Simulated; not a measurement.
**Single-point calculation, with input and output: Ga2AsP**

Ga2AsP (slab, 8 atoms in the cell), computed with DFT, PBEsol, plane waves, PAW, no spin polarisation.

The structure derives from a Materials Project entry. Figures and captions count atoms from 1; the log counts them from 0 in places.

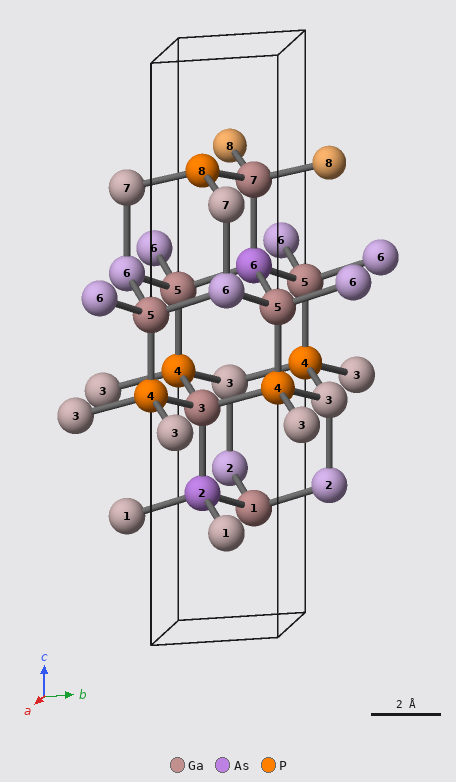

The input geometry (ball-and-stick view of the cell of the calculation, with the vacuum cut short, seen slightly off an axis; neighbours outside the cell are drawn fainter; atoms are numbered from 1 in the order of the input).

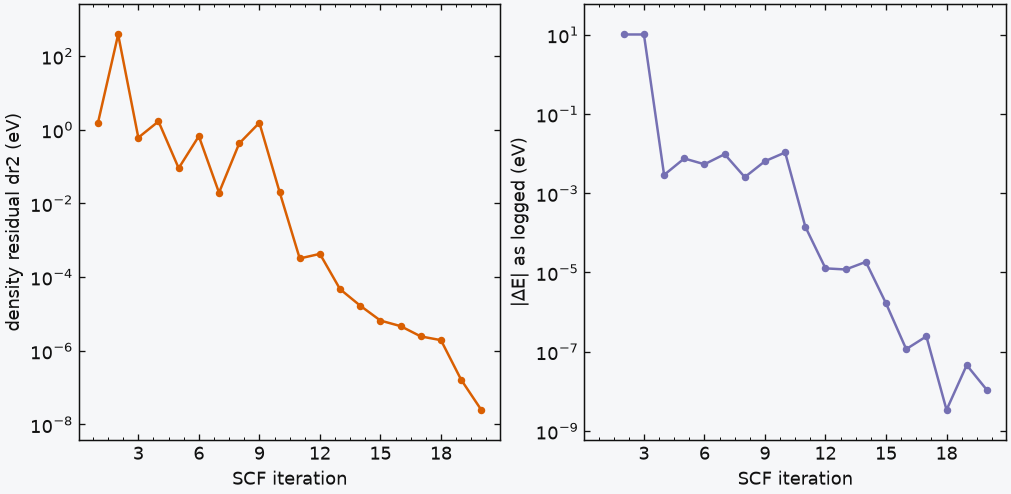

Convergence of the self-consistent field: density residual dr2 and size of the energy change against the SCF iteration. The residual falls unevenly and jumps up by a factor of two or more 5 times on the way down.

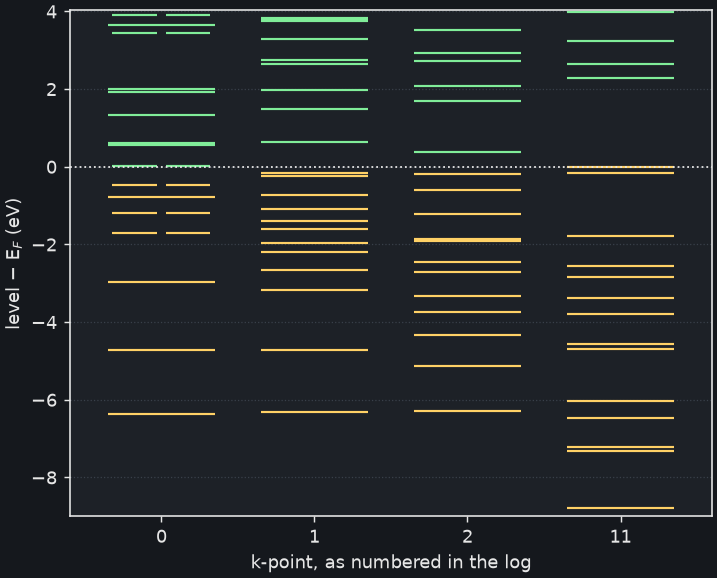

Kohn–Sham levels near the Fermi level (dotted) at the few k-points that the log prints; levels within 0.02 eV of each other stand side by side. The system is metallic on the full mesh.

These pictures come from the run below.

**Input file**
```yaml
crystal:
  lattice:
    - [3.9221596159, 0.0, 0.0]
    - [-1.961079808, 3.3966898651, 0.0]
    - [0.0, 0.0, 25.4614635385]
  atoms:
    - { symbol: Ga, position: [0.3333333333, 0.6666666667, 0.2942089909] }
    - { symbol: As, position: [0.6666666667, 0.3333333333, 0.3248540651] }
    - { symbol: Ga, position: [0.6666666667, 0.3333333333, 0.4250841671] }
    - { symbol: P, position: [0.0, 0.0, 0.4524664022] }
    - { symbol: Ga, position: [0.0, 0.0, 0.5473117129] }
    - { symbol: As, position: [0.3333333333, 0.6666666667, 0.5797048361] }
    - { symbol: Ga, position: [0.3333333333, 0.6666666667, 0.6805231008] }
    - { symbol: P, position: [0.6666666667, 0.3333333333, 0.7039703407] }
basis:
  ecutwfc: 420
kpoints:
  mp_grid: { grid: [9, 9, 1] }
hamiltonian:
  xc: pbesol
scf:
  occupations: { method: methfessel_paxton, width: 0.005 }
  n_extra_bands: 16
output:
  forces: true
  eigenvalues: true
efield:
  axis: 3
  dipole_correction: true
  ramp_width: 0.04
```

Launch command:
```bash
dft run input.yaml --threads 1 --pin off --max-ram 2560MiB --backend cpu --events-out ev --progress --plain --runs-dir out
```

**Log**
```
scf.n_extra_bands = 16 over 46 filled bands (N_el = 92.0): the run solves 62 bands
Engine: dft, aarch64-unknown-linux-gnu
Pseudopotentials: kind: paw
Pseudopotential: Ga, paw, valence charge 13, recommended cutoff 420 eV (normal), Ga.paw
Pseudopotential: As, paw, valence charge 15, recommended cutoff 420 eV (normal), As.paw
Pseudopotential: P, paw, valence charge 5, recommended cutoff 420 eV (normal), P.paw
Functional definition: PBEsol
  exchange = pbesol_x
  correlation = pbesol_c
Crystal: 8 atoms, lattice volume = 339.207 Å³
Basis set: ecut = 420 eV, 6733 PW (Γ), exchange–correlation on 54×54×360 points (8 copies of the dense FFT grid, shifted against one another)
Bands: 62, of which v1, the nominal top of the filled ones, is band 46 counted from 1 (45 counted from 0)
Symmetry: 6 space group operations
Space group: P3m1 (ITA 156), of the structure as read, at distance tolerance 7.0e-5 Å
k-points: 12 of 81 (time reversal used)
Non-local potential: Ga, projectors of the file, l = 0: 2, l = 1: 2, l = 2: 3, l = 3: 1
Non-local potential: As, projectors of the file, l = 0: 2, l = 1: 2, l = 2: 3, l = 3: 1
Non-local potential: P, projectors of the file, l = 0: 2, l = 1: 2, l = 2: 2
PAW form: soft (Blöchl's): semilocal exchange-correlation on the pseudo side does not see the compensation charge
PAW frozen core: Ga, regenerated for the run's functional, and the local potential with it (the file was generated under x = pbe(κ = 0.804, μ = 0.2195149727645171), c = pbe(β = 0.06672455060314922))
PAW frozen core: As, regenerated for the run's functional, and the local potential with it (the file was generated under x = pbe(κ = 0.804, μ = 0.2195149727645171), c = pbe(β = 0.06672455060314922))
PAW frozen core: P, regenerated for the run's functional, and the local potential with it (the file was generated under x = pbe(κ = 0.804, μ = 0.2195149727645171), c = pbe(β = 0.06672455060314922))
PAW one-centre angular grid: Ga, 590 points (default); XC on 64 Gauss nodes
PAW one-centre angular grid: As, 590 points (default); XC on 64 Gauss nodes
PAW one-centre angular grid: P, 110 points (default); XC on 64 Gauss nodes
Initial density: superposition of atomic densities (neutral atoms: chi_scale 0, normalization atom), corrected by the library's trained network
Initial wavefunctions: pseudopotential atomic-orbital guess
Functional: x = pbesol(κ = 0.804, μ = 0.12345679012345678), c = pbesol(β = 0.046)
SCF iter   1: F=—  HF=-26079.399207 eV  |F-HF|=—  |Δ(HF+E_count)|=         —  Δρ=4.07e-3  dr2=1.54e0  ethr=1.77e-3  p=-0.169 e·Å  D=-9.01e-2 V/Å  ΔV_dip=2.30 eV  dr2_dipole=1.02e0  V_vac-E_F(+/−)=5.89/3.60 eV  ⟨swp⟩=7.5  Hψ=3200  notcnv=0  defer=12
efield: sawtooth ramp at fractional position 0.9791 (placed from the atoms, in the widest stretch of the axis that holds none; the zero of the levels goes with the place), width 0.0400; the density the first Hamiltonian is built on has a dipole p = -0.169 e·Å; the dipole correction subtracts the counter field D = -9.01e-2 V/Å, which shifts the + side's vacuum level by +2.30 eV against the − side's; the planar-averaged density in the ramp window peaks in size at 3.8e-5 e/Å³
preconditioner: auto → Resta (q_TF=auto, 2.195 Å⁻¹)  ε∞=2.3  [insulator: Δε(μ)=0.116 eV  Ē_g=14.921 eV  σ=0.005 eV  W_gap=1.00  n_scr=70 (ndim 8)  ℏωp=17.1 eV  f_vac=0.466  D(μ)=-0.00/eV (n_scr^D=0)  ε∞_Penn≈2.3  vacuum switching on, ρ_ref=1.6e-2 e/Å³]
SCF iter   2: F=—  HF=-26089.607956 eV  |F-HF|=—  |Δ(HF+E_count)|=    1.02e1  S|Δr|=    0.00e0  Δρ=4.49e-2  dr2=3.84e2  ethr=1.67e-3  p=-0.610 e·Å  D=-3.25e-1 V/Å  ΔV_dip=8.29 eV  dr2_dipole=3.13e2  V_vac-E_F(+/−)=8.31/0.03 eV  ⟨swp⟩=3.2  Hψ=1046  notcnv=0  defer=115  recentre
preconditioner: auto → LDOS  [insulator: Δε(μ)=0.082 eV  Ē_g=14.552 eV  σ=0.005 eV  W_gap=0.63  n_scr=70 (ndim 8)  ℏωp=17.1 eV  f_vac=0.466  D(μ)=25.04/eV (n_scr^D=268)  ε∞_Penn≈2.4  β→1.0]
SCF iter   3: F=—  HF=-26079.376815 eV  |F-HF|=—  |Δ(HF+E_count)|=    1.02e1  S|Δr|=    0.00e0  Δρ=3.29e-3  dr2=6.09e-1  ethr=1.67e-3  p=-0.175 e·Å  D=-9.31e-2 V/Å  ΔV_dip=2.37 eV  dr2_dipole=3.31e-1  V_vac-E_F(+/−)=5.93/3.56 eV  ⟨swp⟩=2.8  Hψ=1000  notcnv=0  defer=72
SCF iter   4: F=—  HF=-26079.373913 eV  |F-HF|=—  |Δ(HF+E_count)|=   2.90e-3  S|Δr|=    0.00e0  Δρ=5.23e-3  dr2=1.68e0  ethr=6.62e-4  p=-0.184 e·Å  D=-9.83e-2 V/Å  ΔV_dip=2.50 eV  dr2_dipole=1.51e0  V_vac-E_F(+/−)=5.97/3.47 eV  ⟨swp⟩=1.2  Hψ=870  notcnv=0  defer=108  recentre
SCF iter   5: F=—  HF=-26079.366355 eV  |F-HF|=—  |Δ(HF+E_count)|=   7.56e-3  S|Δr|=    0.00e0  Δρ=3.08e-3  dr2=9.03e-2  ethr=6.62e-4  p=-0.179 e·Å  D=-9.55e-2 V/Å  ΔV_dip=2.43 eV  dr2_dipole=2.05e-2  V_vac-E_F(+/−)=5.95/3.52 eV  ⟨swp⟩=1.0  Hψ=648  notcnv=0  defer=108
SCF iter   6: F=—  HF=-26079.360969 eV  |F-HF|=—  |Δ(HF+E_count)|=   5.39e-3  S|Δr|=    0.00e0  Δρ=2.78e-3  dr2=6.67e-1  ethr=9.81e-5  p=-0.169 e·Å  D=-9.04e-2 V/Å  ΔV_dip=2.30 eV  dr2_dipole=4.58e-1  V_vac-E_F(+/−)=5.86/3.56 eV  ⟨swp⟩=2.6  Hψ=771  notcnv=0  defer=116  recentre
SCF iter   7: F=—  HF=-26079.351275 eV  |F-HF|=—  |Δ(HF+E_count)|=   9.69e-3  S|Δr|=    0.00e0  Δρ=1.30e-3  dr2=1.95e-2  ethr=9.81e-5  p=-0.172 e·Å  D=-9.16e-2 V/Å  ΔV_dip=2.33 eV  dr2_dipole=3.80e-4  V_vac-E_F(+/−)=5.88/3.55 eV  ⟨swp⟩=2.0  Hψ=681  notcnv=0  defer=116
SCF iter   8: F=—  HF=-26079.353828 eV  |F-HF|=—  |Δ(HF+E_count)|=   2.55e-3  S|Δr|=    0.00e0  Δρ=2.42e-3  dr2=4.23e-1  ethr=2.12e-5  p=-0.174 e·Å  D=-9.26e-2 V/Å  ΔV_dip=2.36 eV  dr2_dipole=3.67e-1  V_vac-E_F(+/−)=5.94/3.59 eV  ⟨swp⟩=3.1  Hψ=973  notcnv=0  defer=117  recentre
SCF iter   9: F=—  HF=-26079.360275 eV  |F-HF|=—  |Δ(HF+E_count)|=   6.45e-3  S|Δr|=    0.00e0  Δρ=4.27e-3  dr2=1.54e0  ethr=2.12e-5  p=-0.174 e·Å  D=-9.29e-2 V/Å  ΔV_dip=2.37 eV  dr2_dipole=1.33e0  V_vac-E_F(+/−)=5.97/3.61 eV  ⟨swp⟩=2.5  Hψ=792  notcnv=0  defer=114
SCF iter  10: F=—  HF=-26079.349541 eV  |F-HF|=—  |Δ(HF+E_count)|=   1.07e-2  S|Δr|=    0.00e0  Δρ=5.02e-4  dr2=2.06e-2  ethr=2.12e-5  p=-0.165 e·Å  D=-8.78e-2 V/Å  ΔV_dip=2.24 eV  dr2_dipole=1.57e-2  V_vac-E_F(+/−)=5.89/3.65 eV  ⟨swp⟩=2.3  Hψ=750  notcnv=0  defer=114
SCF iter  11: F=—  HF=-26079.349398 eV  |F-HF|=—  |Δ(HF+E_count)|=   1.43e-4  S|Δr|=    0.00e0  Δρ=1.03e-4  dr2=3.20e-4  ethr=2.12e-5  p=-0.164 e·Å  D=-8.77e-2 V/Å  ΔV_dip=2.23 eV  dr2_dipole=5.64e-5  V_vac-E_F(+/−)=5.89/3.66 eV  ⟨swp⟩=1.8  Hψ=769  notcnv=0  defer=113
SCF iter  12: F=—  HF=-26079.349385 eV  |F-HF|=—  |Δ(HF+E_count)|=   1.27e-5  S|Δr|=    0.00e0  Δρ=9.60e-5  dr2=4.26e-4  ethr=3.47e-7  p=-0.164 e·Å  D=-8.73e-2 V/Å  ΔV_dip=2.22 eV  dr2_dipole=3.99e-4  V_vac-E_F(+/−)=5.89/3.67 eV  ⟨swp⟩=2.1  Hψ=807  notcnv=0  defer=114
SCF iter  13: F=—  HF=-26079.349373 eV  |F-HF|=—  |Δ(HF+E_count)|=   1.19e-5  S|Δr|=    0.00e0  Δρ=5.70e-5  dr2=4.69e-5  ethr=3.47e-7  p=-0.163 e·Å  D=-8.69e-2 V/Å  ΔV_dip=2.21 eV  dr2_dipole=8.26e-8  V_vac-E_F(+/−)=5.89/3.68 eV  ⟨swp⟩=1.2  Hψ=636  notcnv=0  defer=114
SCF iter  14: F=—  HF=-26079.349392 eV  |F-HF|=—  |Δ(HF+E_count)|=   1.85e-5  S|Δr|=    0.00e0  Δρ=3.45e-5  dr2=1.67e-5  ethr=5.10e-8  p=-0.162 e·Å  D=-8.65e-2 V/Å  ΔV_dip=2.20 eV  dr2_dipole=9.28e-7  V_vac-E_F(+/−)=5.89/3.69 eV  ⟨swp⟩=2.0  Hψ=1094  notcnv=0  defer=114
SCF iter  15: F=—  HF=-26079.349390 eV  |F-HF|=—  |Δ(HF+E_count)|=   1.66e-6  S|Δr|=    0.00e0  Δρ=2.13e-5  dr2=6.60e-6  ethr=1.82e-8  p=-0.162 e·Å  D=-8.63e-2 V/Å  ΔV_dip=2.20 eV  dr2_dipole=4.06e-9  V_vac-E_F(+/−)=5.89/3.69 eV  ⟨swp⟩=2.0  Hψ=1059  notcnv=0  defer=114
SCF iter  16: F=—  HF=-26079.349390 eV  |F-HF|=—  |Δ(HF+E_count)|=   1.16e-7  S|Δr|=    0.00e0  Δρ=1.59e-5  dr2=4.66e-6  ethr=7.17e-9  p=-0.162 e·Å  D=-8.62e-2 V/Å  ΔV_dip=2.19 eV  dr2_dipole=6.36e-7  V_vac-E_F(+/−)=5.89/3.70 eV  ⟨swp⟩=1.2  Hψ=632  notcnv=0  defer=114
SCF iter  17: F=—  HF=-26079.349390 eV  |F-HF|=—  |Δ(HF+E_count)|=   2.44e-7  S|Δr|=    0.00e0  Δρ=1.16e-5  dr2=2.45e-6  ethr=5.07e-9  p=-0.162 e·Å  D=-8.62e-2 V/Å  ΔV_dip=2.19 eV  dr2_dipole=4.61e-7  V_vac-E_F(+/−)=5.89/3.70 eV  ⟨swp⟩=1.5  Hψ=637  notcnv=0  defer=114
SCF iter  18: F=—  HF=-26079.349390 eV  |F-HF|=—  |Δ(HF+E_count)|=   3.39e-9  S|Δr|=    0.00e0  Δρ=7.63e-6  dr2=1.94e-6  ethr=2.66e-9  p=-0.162 e·Å  D=-8.62e-2 V/Å  ΔV_dip=2.20 eV  dr2_dipole=1.16e-6  V_vac-E_F(+/−)=5.89/3.70 eV  ⟨swp⟩=1.7  Hψ=645  notcnv=0  defer=114
SCF iter  19: F=—  HF=-26079.349390 eV  |F-HF|=—  |Δ(HF+E_count)|=   4.59e-8  S|Δr|=    0.00e0  Δρ=3.24e-6  dr2=1.64e-7  ethr=2.11e-9  p=-0.162 e·Å  D=-8.63e-2 V/Å  ΔV_dip=2.20 eV  dr2_dipole=5.68e-8  V_vac-E_F(+/−)=5.89/3.70 eV  ⟨swp⟩=1.2  Hψ=669  notcnv=0  defer=114
SCF iter  20: F=-26079.349390 eV  HF=-26079.349390 eV  |F-HF|=1.61e-8  |Δ(HF+E_count)|=   1.08e-8  S|Δr|=    0.00e0  Δρ=1.59e-6  dr2=2.48e-8  ethr=1.09e-10  p=-0.162 e·Å  D=-8.63e-2 V/Å  ΔV_dip=2.20 eV  dr2_dipole=9.44e-10  V_vac-E_F(+/−)=5.89/3.69 eV  ⟨swp⟩=14.7  Hψ=4155  notcnv=0
SCF 1 converged in 20 iterations: F = -26079.349390 eV  dr2 = 2.48e-8
  greatest PAW one-centre occupation: 0.999 electrons in one spin orbital (limit 2), on the As atom at site 1 (counted from 0), in its partial waves of l = 2
SCF converged after 20 iterations
Stability not checked: this state was not tested for a lower state beside it, because cold or Methfessel-Paxton smearing, or corrected tetrahedra, fill the levels in a way that the test cannot read (fill_not_monotonic; see scf.lower_state_search)
Free energy (F): -26079.349390 eV
Harris-Foulkes:  -26079.349390 eV  (|F-HF|=1.61e-8)
Internal energy: -26079.349337 eV  (E = F + TS)
E sigma→0 (E₀):  -26079.349377 eV
Entropy (-TS):   -0.000053 eV (-0.007 meV/atom)
Fermi energy:    1.559104 eV
Step filling:    the computed levels leave a gap of 0.0043 eV = 0.9 smearing widths at the electron count; against every level under it full and every level over it empty, smearing changes F+E_penalty+E_count by +5.01e-3 meV and its σ→0 estimate by +0.018 meV
Dipole field:    D = -0.086301 V/Å  (p = -0.161778 e·Å, saw-weighted, corrected)
Work function:   Φ+ = 5.8920 eV   Φ− = 3.6947 eV
Levels:          The Fermi level and band energies are counted from a zero that moves with the ramp; work functions are not
--- Per-component energies (eV) ---
  E_band       = -1331.872422
  E_kinetic    = 807.720197
  E_local      = -75780.148700  (includes V_loc(G=0)·N_el)
  E_nonlocal   = 433.028348
  E_hartree    = 37456.491552
  E_xc         = -551.951674
  E_vxc        = -510.103304  (∫ρ·V_xc dr)
  E_paw        = -12489.048466  (= ΣΔE_a)
  E_vpaw       = -1192.633293  (= ΣTr[D̂ρ^β])
  E_aug_tail   = -0.000446  (compensation charges beyond the density's cutoff)
  E_efield     = 0.006981  (sawtooth field / dipole correction)
  E_vefield    = -2.739355  (∫n·V_field dr)
  E_ewald      = 24039.075909
  E_core_change = 5.476961  (= ΣΔE_core)
  E_smearing   = -0.000053  (= −TS)
  E_closure    = 0.000000  (closes the sum)
  Σ components = -26079.349390   (vs F -26079.349390, Δ=0.00e0)
--- Forces (eV/Å), atoms counted from 1 ---
  atom   1  Ga     0.00000000    -0.00000000    -0.01528746
  atom   2  As     0.00000000     0.00000000     0.01691416
  atom   3  Ga    -0.00000000    -0.00000000    -0.00461454
  atom   4  P     -0.00000000     0.00000000     0.00043124
  atom   5  Ga    -0.00000000    -0.00000000     0.01279264
  atom   6  As     0.00000000     0.00000000    -0.02730479
  atom   7  Ga     0.00000000     0.00000000     0.00090798
  atom   8  P      0.00000000     0.00000000     0.01614978
  max |Σ_I F_I| component: 1.10e-5 eV/Å
--- Band table (eV; the first three rows and the last of 12) ---
  k-point 0: bands = ["-34.4708", "-34.4560", "-34.4560", "-34.4323", "-34.4323", "-33.4417", "-33.4393", "-33.4393", "-33.4292", "-33.4292", "-13.9978", "-13.9342", "-13.9342", "-13.8669", "-13.8669", "-13.8510", "-13.7731", "-13.7731", "-13.7090", "-13.7090", "-13.1732", "-13.0868", "-13.0868", "-13.0201", "-13.0201", "-12.7031", "-12.6138", "-12.6138", "-12.5455", "-12.5455", "-11.5598", "-10.8650", "-10.1005", "-9.0355", "-4.7996", "-3.1480", "-1.3989", "-0.1476", "-0.1476", "0.3786", "0.3786", "0.7777", "1.0915", "1.0915", "1.5853", "1.5853", "2.1164", "2.1761", "2.8970", "3.4835", "3.5508", "5.0145", "5.0145", "5.2086", "5.4787", "5.4787", "6.1068", "6.1465", "6.1465", "6.5023", "6.5023", "6.8789"]
  k-point 1: bands = ["-34.4707", "-34.4560", "-34.4560", "-34.4323", "-34.4321", "-33.4416", "-33.4393", "-33.4392", "-33.4292", "-33.4291", "-14.0024", "-13.9349", "-13.9320", "-13.8682", "-13.8646", "-13.8478", "-13.7773", "-13.7701", "-13.7106", "-13.7073", "-13.1715", "-13.0933", "-13.0837", "-13.0218", "-13.0188", "-12.6992", "-12.6173", "-12.6101", "-12.5472", "-12.5442", "-11.4293", "-10.7355", "-9.9803", "-8.9134", "-4.7488", "-3.1600", "-1.6105", "-1.0961", "-0.6233", "-0.3993", "-0.0489", "0.1649", "0.4654", "0.8441", "1.3220", "1.3931", "2.1862", "3.0489", "3.5364", "4.2167", "4.3072", "4.8399", "5.3114", "5.3336", "5.3939", "5.7913", "5.9795", "6.2260", "6.5091", "6.5113", "7.0272", "7.0415"]
  k-point 2: bands = ["-34.4704", "-34.4562", "-34.4560", "-34.4323", "-34.4315", "-33.4413", "-33.4394", "-33.4389", "-33.4293", "-33.4288", "-14.0175", "-13.9318", "-13.9276", "-13.8713", "-13.8576", "-13.8446", "-13.7841", "-13.7637", "-13.7146", "-13.7019", "-13.1714", "-13.1047", "-13.0771", "-13.0261", "-13.0147", "-12.6923", "-12.6237", "-12.6017", "-12.5516", "-12.5400", "-11.0553", "-10.3641", "-9.6396", "-8.5621", "-4.7389", "-3.5612", "-2.7786", "-2.1685", "-1.7793", "-1.1495", "-0.9025", "-0.3401", "-0.3006", "0.3469", "0.9572", "1.3709", "1.9480", "3.2586", "3.6319", "4.2732", "4.4922", "5.0863", "5.6852", "6.0152", "6.0301", "6.2087", "6.6000", "7.0774", "7.2428", "7.3773", "7.4347", "7.5433"]
  k-point 11: bands = ["-34.4697", "-34.4565", "-34.4562", "-34.4313", "-34.4313", "-33.4406", "-33.4393", "-33.4389", "-33.4287", "-33.4287", "-14.0495", "-13.9281", "-13.9144", "-13.8701", "-13.8491", "-13.8474", "-13.7822", "-13.7610", "-13.7120", "-13.6976", "-13.1841", "-13.1069", "-13.0746", "-13.0241", "-13.0120", "-12.6785", "-12.6289", "-12.5949", "-12.5513", "-12.5368", "-9.6047", "-8.8723", "-8.5892", "-7.2284", "-5.7500", "-5.6498", "-4.9174", "-4.4661", "-3.1259", "-2.9991", "-2.2418", "-1.8323", "-1.2694", "-0.9969", "-0.2161", "1.3941", "1.5577", "3.8373", "4.2055", "4.7942", "5.5556", "6.3152", "6.3484", "6.9535", "7.2832", "7.4529", "7.9757", "8.2494", "8.3213", "8.3995", "8.5360", "8.8295"]
```

**Summary**

```tsv
quantity	value
outcome	converged
electrons treated	92
free energy	−26079.3494 eV
Fermi energy	1.559 eV
gap on the k-point mesh	none (metallic)
largest force (length of the vector)	0.027 eV/Å
hardware	1 thread of Arm Neoverse V2, 24 GiB of memory available, shared host
wall time	31 s
peak memory	0.58 GiB
```

**Remarks**

Settings chosen away from the usual ones: scf.n_extra_bands set to 16; scf.occupations.method set to methfessel_paxton (from gaussian); scf.occupations.width set to 0.005 (from 0.05).
